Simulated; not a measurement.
## CuAgO2: parallel and opposed starts

Wanted: the moments of CuAgO2 and the energy of each order that was tried.

Main program and level: unnamed code; PBEsol with U = 6 eV on Cu d; plane-wave spin-polarised DFT, collinear, PAW, self-consistent single point; PAW set soft_1.

## (1) The starting structure

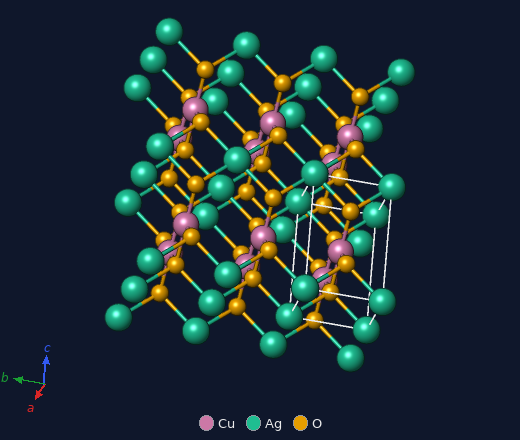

The cell as given, from a free direction (copper pink, silver teal, oxygen orange). 2×3×2 cells are drawn. Some periodic images of atoms are drawn too.

## (2) Order 1, typed as ferro +

The density is converged from the given moments; the state reached depends on that start.

All moments start parallel, the simplest order.

input.yaml reads:

```yaml
crystal:
  lattice:
    - [2.81644281, 0.0, 0.0]
    - [0.0, 3.35389257, 0.0]
    - [0.0, 0.0, 5.40417723]
  atoms:
    - { symbol: Cu, position: [0.5, 0.5, 0.5], spin: 1.0 }
    - { symbol: Ag, position: [0.0, 0.0, 0.0] }
    - { symbol: O, position: [0.0, 0.5, 0.27084978] }
    - { symbol: O, position: [0.0, 0.5, 0.72915022] }
magnetization:
  spin_polarized: true
kpoints:
  mp_grid: { grid: [10, 8, 6] }
hamiltonian:
  xc: pbesol
  hubbard:
    sites: [{ species: Cu, l: d, u_eff: 6.0 }]
    projectors: ortho-atomic
  pseudopotentials: { kind: paw, paw: { folder: soft_1 }, xc_functional: pbe }
scf:
  occupations: { method: fermi_dirac, width: 0.05 }
checkpoint:
  write: ground.run
  compress: false
  write_wavefunctions: false
  write_every: 100000
```

Started as:

```
dft run input.yaml --threads 4 --pin off --max-ram 8192MiB --backend cpu --events-out ev --progress --plain --runs-dir out
```

Numbers of over 12 decimals in the logs are rounded to 6 here.

Output:

```text
Engine: dft, aarch64-unknown-linux-gnu
Pseudopotentials: kind: paw
Pseudopotential: Cu, paw, valence charge 19, recommended cutoff 420 eV (normal), soft_1/Cu.paw
Pseudopotential: Ag, paw, valence charge 19, recommended cutoff 420 eV (normal), soft_1/Ag.paw
Pseudopotential: O, paw, valence charge 6, recommended cutoff 420 eV (normal), soft_1/O.paw
Functional definition: PBEsol
  exchange = pbesol_x
  correlation = pbesol_c
Crystal: 4 atoms, lattice volume = 51.048 Å³
Basis set: ecut = 420 eV, 1017 PW (Γ)
Bands: 31, of which v1, the nominal top of the filled ones, is band 25 counted from 1 (24 counted from 0)
Symmetry: 8 space group operations
Space group: Pmmm (ITA 47), of the structure as read, at distance tolerance 3.7e-5 Å
Magnetic group: BNS 47.249 (UNI 347), of the structure as read, at distance tolerance 3.7e-5 Å
k-points: 120 of 480
Non-local potential: Cu, projectors of the file, l = 0: 3, l = 1: 2, l = 2: 3, l = 3: 1
Non-local potential: Ag, projectors of the file, l = 0: 3, l = 1: 2, l = 2: 2, l = 3: 1
Non-local potential: O, projectors of the file, l = 0: 2, l = 1: 2, l = 2: 1
PAW form: soft (Blöchl's): semilocal exchange-correlation on the pseudo side does not see the compensation charge
PAW frozen core: Cu, regenerated for the run's functional, and the local potential with it (the file was generated under x = pbe(κ = 0.804, μ = 0.219515), c = pbe(β = 0.066725))
PAW frozen core: Ag, regenerated for the run's functional, and the local potential with it (the file was generated under x = pbe(κ = 0.804, μ = 0.219515), c = pbe(β = 0.066725))
PAW frozen core: O, regenerated for the run's functional, and the local potential with it (the file was generated under x = pbe(κ = 0.804, μ = 0.219515), c = pbe(β = 0.066725))
PAW one-centre angular grid: Cu, 590 points (default); XC on 64 Gauss nodes
PAW one-centre angular grid: Ag, 590 points (default); XC on 64 Gauss nodes
PAW one-centre angular grid: O, 110 points (default); XC on 64 Gauss nodes
Initial density: superposition of atomic densities (chi_scale 0.1, normalization cell, long waves kept (reshape's long-wave potential 0.10 eV rms))
Starting moments: Σ|m| = 1 μB on 1 of 4 sites
Initial wavefunctions: pseudopotential atomic-orbital guess
Functional: x = pbesol(κ = 0.804, μ = 0.123457), c = pbesol(β = 0.046)
SCF iter   1: F=—  HF=-15227.652295 eV  |F-HF|=—  |Δ(HF+E_count)|=         —  Δρ=7.50e-2 (↑7.50e-2 ↓6.08e-2)  dr2=2.42e0  dr2_m=1.42e0  M=0.250 μB ∫|m|=0.298 μB  β_m=0.30  ethr=3.10e-3  ⟨swp⟩=5.4  Hψ=26197  notcnv=0
preconditioner: auto → Kerker (q_TF=auto, 2.719 Å⁻¹)  [metal: Δε(μ)=0.016 eV  Ē_g=12.528 eV  σ=0.050 eV  W_gap=0.08  n_scr=16 (ndim 8)  ℏωp=30.3 eV  f_vac=0.038  D(μ)=1.49/eV (n_scr^D=10)]
spin=Collinear: Kerker preconditioning applied to the charge; magnetization (m = ρ↑ − ρ↓) channel mixes plain (no charge-response kernel on spin).
SCF iter   2: F=—  HF=-15227.532200 eV  |F-HF|=—  |Δ(HF+E_count)|=   1.20e-1  Δρ=5.13e-2 (↑5.13e-2 ↓3.63e-2)  dr2=6.70e-1  dr2_m=6.88e-1  M=0.260 μB ∫|m|=0.310 μB  β_m=0.30  ethr=3.10e-3  ⟨swp⟩=2.0  Hψ=10472  notcnv=0  defer=245
SCF iter   3: F=—  HF=-15227.663319 eV  |F-HF|=—  |Δ(HF+E_count)|=   1.31e-1  Δρ=3.08e-2 (↑3.08e-2 ↓2.49e-2)  dr2=1.16e-1  dr2_m=3.21e-1  M=0.287 μB ∫|m|=0.343 μB  β_m=0.30  ethr=1.34e-3  ⟨swp⟩=2.8  Hψ=11615  notcnv=0  defer=246
SCF iter   4: F=—  HF=-15227.746838 eV  |F-HF|=—  |Δ(HF+E_count)|=   8.35e-2  Δρ=2.67e-2 (↑2.67e-2 ↓1.22e-2)  dr2=2.01e-1  dr2_m=1.51e-1  M=0.278 μB ∫|m|=0.343 μB  β_m=0.30  ethr=2.33e-4  ⟨swp⟩=2.8  Hψ=14758  notcnv=0  defer=236
SCF iter   5: F=—  HF=-15227.756492 eV  |F-HF|=—  |Δ(HF+E_count)|=   9.65e-3  Δρ=1.44e-2 (↑1.44e-2 ↓1.19e-2)  dr2=3.74e-2  dr2_m=7.56e-2  M=0.287 μB ∫|m|=0.353 μB  β_m=0.30  ethr=2.33e-4  ⟨swp⟩=2.9  Hψ=12355  notcnv=0  defer=236
SCF iter   6: F=—  HF=-15227.772404 eV  |F-HF|=—  |Δ(HF+E_count)|=   1.59e-2  Δρ=9.34e-3 (↑9.34e-3 ↓8.14e-3)  dr2=1.57e-2  dr2_m=3.44e-2  M=0.295 μB ∫|m|=0.366 μB  β_m=0.30  ethr=7.47e-5  ⟨swp⟩=2.0  Hψ=8960  notcnv=0  defer=236
SCF iter   7: F=—  HF=-15227.791736 eV  |F-HF|=—  |Δ(HF+E_count)|=   1.93e-2  Δρ=1.38e-2 (↑2.87e-3 ↓1.38e-2)  dr2=7.05e-2  dr2_m=2.36e-2  M=0.297 μB ∫|m|=0.367 μB  β_m=0.30  ethr=3.14e-5  ⟨swp⟩=2.1  Hψ=13080  notcnv=0  defer=236
SCF iter   8: F=—  HF=-15227.786466 eV  |F-HF|=—  |Δ(HF+E_count)|=   5.27e-3  Δρ=6.81e-3 (↑2.49e-3 ↓6.81e-3)  dr2=1.06e-2  dr2_m=9.15e-3  M=0.299 μB ∫|m|=0.374 μB  β_m=1.00  ethr=3.14e-5  ⟨swp⟩=2.0  Hψ=10225  notcnv=0  defer=233
SCF iter   9: F=—  HF=-15227.785924 eV  |F-HF|=—  |Δ(HF+E_count)|=   5.42e-4  Δρ=2.58e-3 (↑9.46e-4 ↓2.58e-3)  dr2=4.32e-3  dr2_m=3.67e-4  M=0.301 μB ∫|m|=0.386 μB  β_m=1.00  ethr=2.12e-5  ⟨swp⟩=2.2  Hψ=10716  notcnv=0  defer=233
SCF iter  10: F=—  HF=-15227.789639 eV  |F-HF|=—  |Δ(HF+E_count)|=   3.72e-3  Δρ=3.34e-3 (↑1.96e-3 ↓3.34e-3)  dr2=9.67e-3  dr2_m=2.34e-4  M=0.304 μB ∫|m|=0.395 μB  β_m=1.00  ethr=8.65e-6  ⟨swp⟩=2.0  Hψ=10120  notcnv=0  defer=233
[...]
spin-set hold released at iteration 12 (site moments contracting): the magnetisation degrees of freedom join the quasi-Newton model from the next iteration; the mixer history was flushed
[...]
SCF iter  18: F=—  HF=-15227.796029 eV  |F-HF|=—  |Δ(HF+E_count)|=   1.01e-3  Δρ=2.89e-4 (↑2.89e-4 ↓1.78e-4)  dr2=2.68e-5  dr2_m=1.26e-5  M=0.395 μB ∫|m|=0.525 μB  β_m=0.65  ethr=1.23e-7  ⟨swp⟩=2.1  Hψ=13908  notcnv=0  defer=235
SCF iter  19: F=—  HF=-15227.796028 eV  |F-HF|=—  |Δ(HF+E_count)|=   5.35e-7  Δρ=9.83e-5 (↑9.65e-5 ↓9.83e-5)  dr2=8.45e-6  dr2_m=3.66e-6  M=0.393 μB ∫|m|=0.523 μB  β_m=0.81  ethr=5.37e-8  ⟨swp⟩=2.0  Hψ=12071  notcnv=0  defer=233
SCF iter  20: F=—  HF=-15227.796032 eV  |F-HF|=—  |Δ(HF+E_count)|=   3.97e-6  Δρ=5.27e-5 (↑3.58e-5 ↓5.27e-5)  dr2=4.18e-6  dr2_m=1.16e-7  M=0.395 μB ∫|m|=0.526 μB  β_m=0.79  ethr=1.69e-8  ⟨swp⟩=2.1  Hψ=10549  notcnv=0  defer=233
SCF iter  21: F=—  HF=-15227.796032 eV  |F-HF|=—  |Δ(HF+E_count)|=   5.44e-7  Δρ=3.26e-5 (↑3.26e-5 ↓1.70e-5)  dr2=1.75e-6  dr2_m=1.17e-7  M=0.396 μB ∫|m|=0.526 μB  β_m=0.86  ethr=8.36e-9  ⟨swp⟩=2.4  Hψ=10986  notcnv=0  defer=233
SCF iter  22: F=—  HF=-15227.796032 eV  |F-HF|=—  |Δ(HF+E_count)|=   3.06e-8  Δρ=2.20e-5 (↑1.00e-5 ↓2.20e-5)  dr2=7.18e-7  dr2_m=2.95e-8  M=0.395 μB ∫|m|=0.526 μB  β_m=0.84  ethr=3.51e-9  ⟨swp⟩=2.2  Hψ=10274  notcnv=0  defer=233
iter 23 did not close the SCF: its close was put off for a magnetic moment that had not settled (scf_convergence_deferred on its scf_iter line)
SCF iter  23: F=-15227.796032 eV  HF=-15227.796032 eV  |F-HF|=3.41e-8  |Δ(HF+E_count)|=   7.98e-8  Δρ=1.14e-5 (↑7.41e-6 ↓1.14e-5)  dr2=9.49e-8  dr2_m=9.41e-9  M=0.395 μB ∫|m|=0.526 μB  β_m=0.92  ethr=2.00e-10  ⟨swp⟩=1.1  Hψ=18710  notcnv=0
iter 24 did not close the SCF: its close was put off for a magnetic moment that had not settled (scf_convergence_deferred on its scf_iter line)
SCF iter  24: F=-15227.796032 eV  HF=-15227.796032 eV  |F-HF|=1.54e-8  |Δ(HF+E_count)|=   1.12e-9  Δρ=5.84e-6 (↑2.23e-6 ↓5.84e-6)  dr2=2.05e-8  dr2_m=4.40e-9  M=0.395 μB ∫|m|=0.526 μB  β_m=0.92  ethr=1.90e-10  ⟨swp⟩=1.0  Hψ=19105  notcnv=0
SCF iter  25: F=-15227.796032 eV  HF=-15227.796032 eV  |F-HF|=7.88e-9  |Δ(HF+E_count)|=   6.86e-9  Δρ=2.72e-6 (↑1.54e-6 ↓2.72e-6)  dr2=5.79e-9  dr2_m=5.38e-10  M=0.395 μB ∫|m|=0.526 μB  ethr=4.10e-11  ⟨swp⟩=1.0  Hψ=21616  notcnv=0
SCF 1 converged in 25 iterations: F = -15227.796032 eV  dr2 = 5.79e-9
  greatest PAW one-centre occupation: 1.001 electrons in one spin orbital (limit 2), on the Ag atom at site 1 (counted from 0), in its partial waves of l = 0
SCF converged after 25 iterations
Magnetization: 0.3949 μB (25.1975 up, 24.8025 down)
Absolute magnetization: 0.5212 μB (∫|ρ↑−ρ↓|, with the PAW one-centre terms)
Spin contamination: 0.0921 ħ² per cell (⟨S²⟩ above its minimum at these occupations)
Per-site moments (μB) at R_I (Å): [(0.337036, 0.773550), (-0.037264, 0.918183), (0.034856, 0.773550), (0.034856, 0.773550)]
Free energy (F): -15227.796032 eV
Harris-Foulkes:  -15227.796032 eV  (|F-HF|=7.88e-9)
Internal energy: -15227.781267 eV  (E = F + TS)
E sigma→0 (E₀):  -15227.788649 eV
Entropy (-TS):   -0.014765 eV (-3.691 meV/atom)
Fermi energy:    10.326510 eV
--- Per-component energies (eV) ---
  E_band       = -831.481960
  E_kinetic    = 1057.451057
  E_local      = -8626.869318  (includes V_loc(G=0)·N_el)
  E_nonlocal   = 1030.225275
  E_hartree    = 3757.284482
  E_xc         = -364.608414
  E_vxc        = -466.669067  (∫ρ·V_xc dr)
  E_hubbard    = 1.217582  (on-site DFT+U / exact-exchange correction)
  E_vhub       = -25.824946  (the Hubbard potential's part of the band-sum identity)
  E_paw        = -5974.107709  (= ΣΔE_a)
  E_vpaw       = -1314.359433  (= ΣTr[D̂ρ^β])
  E_aug_tail   = 0.002614  (compensation charges beyond the density's cutoff)
  E_ewald      = -6108.976353
  E_core_change = 0.599519  (= ΣΔE_core)
  E_smearing   = -0.014765  (= −TS)
  E_closure    = 0.000000  (closes the sum)
  Σ components = -15227.796032   (vs F -15227.796032, Δ=0.00e0)
Occupation matrices written to <dir>
```

It took 12 s on 4 threads of Arm Neoverse V1, shared host; peak memory 0.58 GiB.

Reading the cycles: dr2 is the Hartree energy of the density residual (eV), the measure of convergence; HF is the Harris–Foulkes estimate of the energy, which meets the free energy F at convergence.

Site moment by atom:

| atom | site moment (μB) |
| --- | --- |
| Cu1 | 0.337 |
| Ag2 | -0.037 |
| O3 | 0.035 |
| O4 | 0.035 |

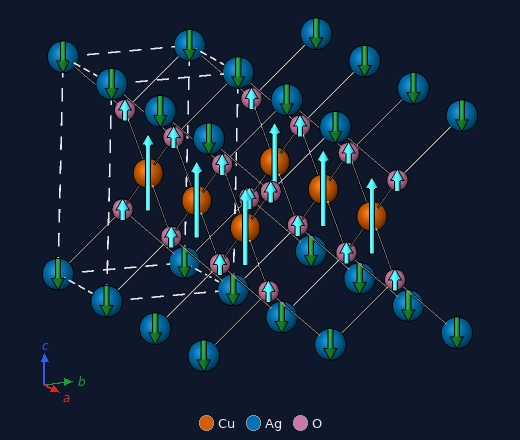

Site moment as arrows, the longest 0.337 μB. Up and down stand for the sign. Arrows give size and sign along the axis of quantisation, drawn up and down the page. Each arrow also spans its atom, so small moments look longer than they are. The two directions have two colours. 3×2×1 cells are drawn. Some periodic images of atoms are drawn too.

The run ends ferromagnetic, with moments up to 0.337 μB.

## (3) Order 2, typed as antiferro q=(1/2,1/2,1/2) +−

Wavevectors q are in fractions of the reciprocal vectors of the first cell as typed.

Opposed moments come next.

The shells start from the occupation matrices of the lowest run so far, in the hope that the orders share one orbital state.

This order needs a doubled cell of 8 atoms.

input.yaml reads:

```yaml
crystal:
  lattice:
    - [5.63288562, 0.0, 0.0]
    - [2.81644281, 3.35389257, 0.0]
    - [2.81644281, 0.0, 5.40417723]
  atoms:
    - { symbol: Cu, position: [0.75, 0.5, 0.5], spin: 1.0 }
    - { symbol: Cu, position: [0.25, 0.5, 0.5], spin: -1.0 }
    - { symbol: Ag, position: [0.0, 0.0, 0.0] }
    - { symbol: Ag, position: [0.5, 0.0, 0.0] }
    - { symbol: O, position: [0.61457511, 0.5, 0.27084978] }
    - { symbol: O, position: [0.11457511, 0.5, 0.27084978] }
    - { symbol: O, position: [0.38542489, 0.5, 0.72915022] }
    - { symbol: O, position: [0.88542489, 0.5, 0.72915022] }
magnetization:
  spin_polarized: true
kpoints:
  mp_grid: { grid: [8, 8, 8] }
hamiltonian:
  xc: pbesol
  hubbard:
    occupation_matrices:
      a0_more:
        matrix:
          - [0.9939, 0.0, 0.0, -0.0061, 0.0]
          - [0.0, 0.8965, 0.0, 0.0, 0.0]
          - [0.0, 0.0, 0.9948, 0.0, 0.0]
          - [-0.0061, 0.0, 0.0, 0.9821, 0.0]
          - [0.0, 0.0, 0.0, 0.0, 0.9934]
      a0_less:
        matrix:
          - [0.9936, 0.0, 0.0, -0.0067, 0.0]
          - [0.0, 0.5972, 0.0, 0.0, 0.0]
          - [0.0, 0.0, 0.9947, 0.0, 0.0]
          - [-0.0067, 0.0, 0.0, 0.9807, 0.0]
          - [0.0, 0.0, 0.0, 0.0, 0.9933]
    sites:
      - { site: 0, l: d, u_eff: 6.0, starting_ns: [{ spin: up, occupation_matrix: a0_more }, { spin: down, occupation_matrix: a0_less }] }
      - { site: 1, l: d, u_eff: 6.0, starting_ns: [{ spin: up, occupation_matrix: a0_less }, { spin: down, occupation_matrix: a0_more }] }
    projectors: ortho-atomic
  pseudopotentials: { kind: paw, paw: { folder: soft_1 }, xc_functional: pbe }
scf:
  occupations: { method: fermi_dirac, width: 0.05 }
  lower_state_search: "off"
checkpoint:
  write: ground.run
  compress: false
  write_wavefunctions: false
  write_every: 100000
```

Output:

```text
[...]
Crystal: 8 atoms, lattice volume = 102.096 Å³
Basis set: ecut = 420 eV, 2025 PW (Γ)
Bands: 62, of which v1, the nominal top of the filled ones, is band 50 counted from 1 (49 counted from 0)
Symmetry: 8 space group operations
[...]
k-points: 95 of 512
[...]
Starting moments: Σ|m| = 2 μB on 2 of 8 sites
Starting magnetic order: antiferromagnet; a translation exchanges its spin sublattices: spin-degenerate at every k-point
[...]
SCF iter   1: F=—  HF=-30456.045410 eV  |F-HF|=—  |Δ(HF+E_count)|=         —  Δρ=6.71e-2 (↑6.71e-2 ↓6.71e-2)  dr2=6.53e0  dr2_m=2.12e0  M=0.000 μB ∫|m|=0.798 μB  β_m=0.30  ethr=3.10e-3  ⟨swp⟩=5.1  Hψ=18869  notcnv=0  defer=23
[...]
SCF iter  18: F=-30455.579447 eV  HF=-30455.579447 eV  |F-HF|=2.58e-8  |Δ(HF+E_count)|=   1.69e-7  Δρ=3.62e-6 (↑3.62e-6 ↓3.62e-6)  dr2=4.85e-8  dr2_m=1.12e-9  M=0.000 μB ∫|m|=0.799 μB  ethr=1.00e-10  ⟨swp⟩=1.1  Hψ=14454  notcnv=0
SCF 1 converged in 18 iterations: F = -30455.579447 eV  dr2 = 4.85e-8
[...]
SCF converged after 18 iterations
Magnetization: 0.0000 μB (50.0000 up, 50.0000 down)
Absolute magnetization: 0.7940 μB (∫|ρ↑−ρ↓|, with the PAW one-centre terms)
[...]
Per-site moments (μB) at R_I (Å): [(0.296660, 0.773550), (-0.296660, 0.773550), (3.2233684171332997e-18, 0.918183), (-3.2233684171332828e-18, 0.918183), (2.9208234225037895e-17, 0.773550), (-2.6815173105769042e-17, 0.773550), (-1.0236559637666496e-17, 0.773550), (4.854998052627393e-18, 0.773550)]
Free energy (F): -30455.579447 eV
[...]
Internal energy: -30455.548780 eV  (E = F + TS)
E sigma→0 (E₀):  -30455.564114 eV
Entropy (-TS):   -0.030667 eV (-3.833 meV/atom)
Fermi energy:    10.291584 eV
[...]
--- Specified on-site occupations, and those of the state reported ---
  electrons in the specified blocks: 18.8404 specified, 18.8673 found
  site 0 (l=d) ↓: largest change of an orbital's occupation 0.0263; electrons 4.5595 specified, 4.5850 found; spectral distance 0.0263
  site 1 (l=d) ↑: largest change of an orbital's occupation 0.0263; electrons 4.5595 specified, 4.5850 found; spectral distance 0.0263
[...]
Occupation matrices written to <dir>
```

It took 17 s on 4 threads; peak memory 1.1 GiB; 65 s of CPU time.

Site moment by atom:

| atom | site moment (μB) |
| --- | --- |
| Cu1 | 0.297 |
| Cu2 | -0.297 |
| Ag3 | 0.000 |
| Ag4 | 0.000 |
| O5 | 0.000 |
| O6 | 0.000 |
| O7 | 0.000 |
| O8 | 0.000 |

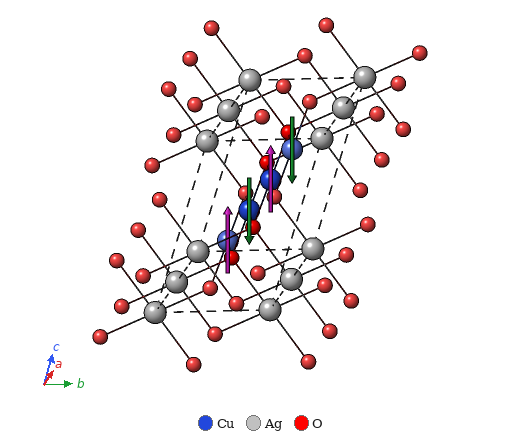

Site moment as arrows, the longest 0.297 μB. Up and down stand for the sign. Arrows give size and sign along the axis of quantisation, drawn up and down the page. The two directions have two colours. Some periodic images of atoms are drawn too.

The run ends antiferromagnetic, with moments up to 0.297 μB, 1.58 meV an atom above the first run in free energy.

## (4) Start 3: antiferro q=(0,1/2,0) +−

The density is converged from the given moments; the state reached depends on that start.

To compare like with like, the orbital state of the lowest run so far is carried over.

This order needs a doubled cell of 8 atoms.

This run holds the same structure in another cell (a 5.633 → 2.816 Å, b 4.380 → 6.708 Å, c 6.094 → 5.404 Å, α 72.7 → 90.0°, β 62.5 → 90.0°, γ 50.0 → 90.0°).

input.yaml, the sections that differ from step 3:

```yaml
crystal:
  lattice:
    - [2.81644281, 0.0, 0.0]
    - [0.0, 6.70778514, 0.0]
    - [0.0, 0.0, 5.40417723]
  atoms:
    - { symbol: Cu, position: [0.5, 0.25, 0.5], spin: 1.0 }
    - { symbol: Cu, position: [0.5, 0.75, 0.5], spin: -1.0 }
    - { symbol: Ag, position: [0.0, 0.0, 0.0] }
    - { symbol: Ag, position: [0.0, 0.5, 0.0] }
    - { symbol: O, position: [0.0, 0.25, 0.27084978] }
    - { symbol: O, position: [0.0, 0.75, 0.27084978] }
    - { symbol: O, position: [0.0, 0.25, 0.72915022] }
    - { symbol: O, position: [0.0, 0.75, 0.72915022] }
kpoints:
  mp_grid: { grid: [10, 4, 6] }
# magnetization, hamiltonian, scf, checkpoint: as in step 3
```

Output:

```text
[...]
Crystal: 8 atoms, lattice volume = 102.096 Å³
Basis set: ecut = 420 eV, 2005 PW (Γ)
Bands: 62, of which v1, the nominal top of the filled ones, is band 50 counted from 1 (49 counted from 0)
Symmetry: 8 space group operations
[...]
k-points: 72 of 240
[...]
Starting moments: Σ|m| = 2 μB on 2 of 8 sites
[...]
Free energy (F): -30455.590916 eV
[...]
Internal energy: -30455.564793 eV  (E = F + TS)
E sigma→0 (E₀):  -30455.577854 eV
Entropy (-TS):   -0.026123 eV (-3.265 meV/atom)
Fermi energy:    10.340139 eV
[...]
--- Specified on-site occupations, and those of the state reported ---
  electrons in the specified blocks: 18.8404 specified, 18.8469 found
[...]
Occupation matrices written to <dir>
[key lines of the parts left out:]
SCF converged after 21 iterations
Magnetization: -0.0000 μB (50.0000 up, 50.0000 down)
```

Wall time 26 s (4 threads); peak memory 0.99 GiB.

Site moment by atom:

| atom | site moment (μB) |
| --- | --- |
| Cu1 | 0.315 |
| Cu2 | -0.315 |
| Ag3 | 0.000 |
| Ag4 | 0.000 |
| O5 | 0.053 |
| O6 | -0.053 |
| O7 | 0.053 |
| O8 | -0.053 |

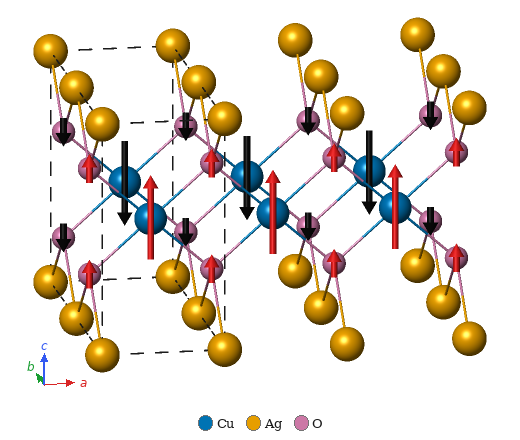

Site moment as arrows, the longest 0.315 μB. Up and down stand for the sign. Arrows give size and sign along the axis of quantisation, drawn up and down the page. Each arrow also spans its atom, so small moments look longer than they are. The two directions have two colours. 3×1×1 cells are drawn. Some periodic images of atoms are drawn too.

The run ends antiferromagnetic, with moments up to 0.315 μB, 0.143 meV an atom above the first run in free energy.

(Part 1 of 2 ends here.)

[Logs and program files are shortened in this print: banners, set-up blocks, solver, clock and traceback lines can be left out without a mark of their own.]

[Logs are printed without paths, hosts, clocks, repeated set-up lines and the standing remarks that a program may print on its own settings, such as how far it seeks lower states.]

[Hosts, paths, dates, database ids (printed as entryN), source tags and the programs' standing remarks are cut or masked in the printed files.]

[Where a cell is said to come from a database of computed structures, the database is the Materials Project.]
